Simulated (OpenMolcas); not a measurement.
**Run report: V³⁺, multiconfigurational calculation**

System: V³⁺, among 6 point charges of −1 e at 1.82 Å, trigonal antiprism (D3d), axial distortion 0.94, whose field is part of the energies.
Method: state-averaged SS-CASPT2, IPEA shift 0.25, imaginary shift 0.1 hartree, closed shells 3s 3p correlated, active space 2 electrons in the shell 3d, basis ANO-RCC-VTZP, DKH2 scalar Hamiltonian, spin-orbit coupling by RASSI with atomic mean-field integrals (OpenMolcas).

## Results in brief

- outcome: converged
- energy of the lowest spin-free term: −951.92469 hartree
- energy of the lowest spin-orbit level: −951.92543 hartree
- CASPT2 correlation energy: −0.2934 hartree
- largest spread among components of a term: 88.0 cm⁻¹
- lowest reference weight: 0.943
- hardware: 1 thread of Intel Xeon @ 2.50GHz (Skylake/Cascade Lake), 12 GiB of memory available, shared host
- wall time: 6 s

## Remarks

The components of ³E, which symmetry makes degenerate, are split by 88 cm⁻¹ in CASPT2, and those of 4 more by over 50 cm⁻¹. This is an artefact; the levels of such states rest on averages and are uncertain by about as much. Caveats: point charges lack covalency, field too small at true ligand charges.

## The input
```
&GATEWAY
Coord
1

V 0.0 0.0 0.0
Basis=ANO-RCC-VTZP
Group=XYZ
NoMove
AngMom=0.0 0.0 0.0
AMFI
XField
3 Angstrom 0
0.000000 1.423387 1.134183 -1.000000
1.232689 -0.711693 1.134183 -1.000000
1.232689 0.711693 -1.134183 -1.000000
&SEWARD
&RASSCF
FileOrb=start.orb
Symmetry=1
Spin=3
nActEl=2 0 0
Inactive=3 6
Ras2=5 0
CIRoot=10 10 1
SDav=10
CIMx=300
Iter=120 100
PrWF=0.3
OrbListing=Nothing
MaxOrb=0
>>> COPY $Project.JobIph JOB001
&RASSCF
FileOrb=start.orb
Symmetry=1
Spin=1
nActEl=2 0 0
Inactive=3 6
Ras2=5 0
CIRoot=15 15 1
SDav=15
CIMx=300
Iter=120 100
PrWF=0.3
OrbListing=Nothing
MaxOrb=0
>>> COPY $Project.JobIph JOB002
&RASSI
NrOfJobIphs=2 10 15
1 2 3 4 5 6 7 8 9 10
1 2 3 4 5 6 7 8 9 10 11 12 13 14 15
IphNames
JOB001
JOB002
EJob
SpinOrbit
DIPRint=1.0
SOCoupling=1000.0
Subsets=2
Property=9
'ANGMOM' 1 'ANGMOM' 2 'ANGMOM' 3 'MLTPL  1' 1 'MLTPL  1' 2 'MLTPL  1' 3
'AMFI' 1 'AMFI' 2 'AMFI' 3
SOProperty=3
'ANGMOM' 1 'ANGMOM' 2 'ANGMOM' 3
>>> COPY JOB001 $Project.JobIph
&CASPT2
Multistate=10 1 2 3 4 5 6 7 8 9 10
NoMult
Frozen=2 3
IPEA=0.25
Imaginary=0.1
MaxIter=60
WThr=0.0 0.3 0.05
PrWF=0.5
NoMix
>>> COPY JOB002 $Project.JobIph
&CASPT2
Multistate=15 1 2 3 4 5 6 7 8 9 10 11 12 13 14 15
NoMult
Frozen=2 3
IPEA=0.25
Imaginary=0.1
MaxIter=60
WThr=0.0 0.3 0.05
PrWF=0.5
NoMix
```

The file start.orb holds starting orbitals from an earlier step. A driver script formed the levels outside the program, from RASSI's spin-orbit matrix and the CASPT2 energies (for multi-state variants, the effective Hamiltonian), averaged over the components of each term or state. The log and the time are those of the CASPT2 step.

Run as:
```bash
OMP_NUM_THREADS=1 MOLCAS_MEM=1689 MOLCAS_PROJECT=a pymolcas a.inp > a.log  # once for each step of the input, in one work folder
```

## Output (extracts)
```
--- CASPT2 ---
Orbital specifications:
      -----------------------

      Symmetry species                           1   2
                                                ag  au
      Frozen orbitals                            2   3
      Inactive orbitals                          1   3
      Active orbitals                            5   0
      Secondary orbitals                        22  23
      Deleted orbitals                           0   0
      Number of basis functions                 30  29
Type of calculation                        SS-CASPT2
      Fock operator                              state-specific
      IPEA shift                                 0.25
      Real shift                                 0.00
      Imaginary shift                            0.10
      The input orbitals will be transformed to quasi-canonical
Reference energy:        -951.6313228704
      E2 (Non-variational):      -0.2932846903
      Shift correction:          -0.0000800752
      E2 (Variational):          -0.2933647655
      Total energy:            -951.9246876359
      Residual norm:              0.0000004709
      Reference weight:           0.95767
      Contributions to the CASPT2 correlation energy
      Active & Virtual Only:         -0.0058712965
      One Inactive Excited:          -0.1045687287
      Two Inactive Excited:          -0.1828446651
Reference energy:        -951.6307909011
      E2 (Non-variational):      -0.2933528623
      Shift correction:          -0.0000812077
      E2 (Variational):          -0.2934340700
      Total energy:            -951.9242249711
      Residual norm:              0.0000005318
      Reference weight:           0.95759
      Contributions to the CASPT2 correlation energy
      Active & Virtual Only:         -0.0058161072
      One Inactive Excited:          -0.1047173808
      Two Inactive Excited:          -0.1828193743
::    CASPT2 Root  1     Total energy:   -951.92468764
::    CASPT2 Root  2     Total energy:   -951.92422497
::    CASPT2 Root  3     Total energy:   -951.92462583
::    CASPT2 Root  4     Total energy:   -951.91296460
::    CASPT2 Root  5     Total energy:   -951.90978814
::    CASPT2 Root  6     Total energy:   -951.90953324
::    CASPT2 Root  7     Total energy:   -951.88751624
::    CASPT2 Root  8     Total energy:   -951.85771549
::    CASPT2 Root  9     Total energy:   -951.84776514
::    CASPT2 Root 10     Total energy:   -951.84744641
--- CASPT2 ---
Orbital specifications:
      -----------------------

      Symmetry species                           1   2
                                                ag  au
      Frozen orbitals                            2   3
      Inactive orbitals                          1   3
      Active orbitals                            5   0
      Secondary orbitals                        22  23
      Deleted orbitals                           0   0
      Number of basis functions                 30  29
Type of calculation                        SS-CASPT2
      Fock operator                              state-specific
      IPEA shift                                 0.25
      Real shift                                 0.00
      Imaginary shift                            0.10
      The input orbitals will be transformed to quasi-canonical
Reference energy:        -951.5660903868
      E2 (Non-variational):      -0.3087676312
      Shift correction:          -0.0001121126
      E2 (Variational):          -0.3088797438
      Total energy:            -951.8749701307
      Residual norm:              0.0000003694
      Reference weight:           0.95276
      Contributions to the CASPT2 correlation energy
      Active & Virtual Only:         -0.0141829281
      One Inactive Excited:          -0.1039076125
      Two Inactive Excited:          -0.1906770905
Reference energy:        -951.5649596012
      E2 (Non-variational):      -0.3075831369
      Shift correction:          -0.0001103217
      E2 (Variational):          -0.3076934585
      Total energy:            -951.8726530597
      Residual norm:              0.0000007128
      Reference weight:           0.95326
      Contributions to the CASPT2 correlation energy
      Active & Virtual Only:         -0.0137058007
      One Inactive Excited:          -0.1045833081
      Two Inactive Excited:          -0.1892940281
::    CASPT2 Root  1     Total energy:   -951.87497013
::    CASPT2 Root  2     Total energy:   -951.87265306
::    CASPT2 Root  3     Total energy:   -951.87282242
::    CASPT2 Root  4     Total energy:   -951.86848602
::    CASPT2 Root  5     Total energy:   -951.86832264
::    CASPT2 Root  6     Total energy:   -951.83964202
::    CASPT2 Root  7     Total energy:   -951.83996964
::    CASPT2 Root  8     Total energy:   -951.83431377
::    CASPT2 Root  9     Total energy:   -951.82956374
::    CASPT2 Root 10     Total energy:   -951.82545849
::    CASPT2 Root 11     Total energy:   -951.82076716
::    CASPT2 Root 12     Total energy:   -951.82052038
::    CASPT2 Root 13     Total energy:   -951.81355856
::    CASPT2 Root 14     Total energy:   -951.81340229
::    CASPT2 Root 15     Total energy:   -951.71516275
```

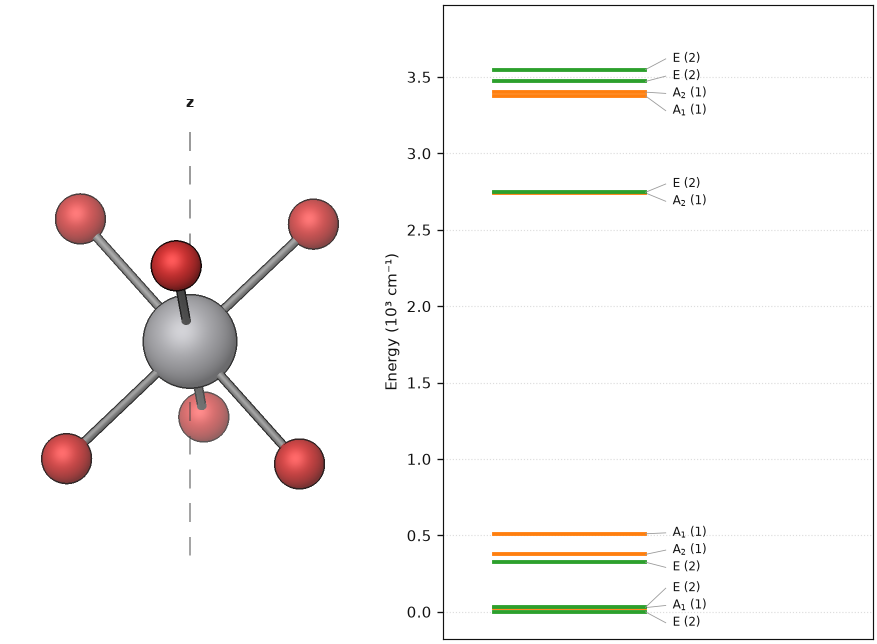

Fig. 1: V³⁺ (3d²) among 6 point charges of −1 e at 1.82 Å, arranged as: trigonal antiprism (D3d), axial distortion 0.94, with its levels. Labels give the representation in O, Td, D4 or D3 as the site allows (double group for half-integer spin) where it could be assigned and, in brackets, the degeneracy; spin-free states, where drawn, share the zero of the spin-orbit levels. The ground level is E, doubly degenerate, 100 % from states of spin multiplicity 3. Its principal g values are 0.00, 0.00 and 0.39, easy-axis. The next level lies at 28 cm⁻¹ (A₁).
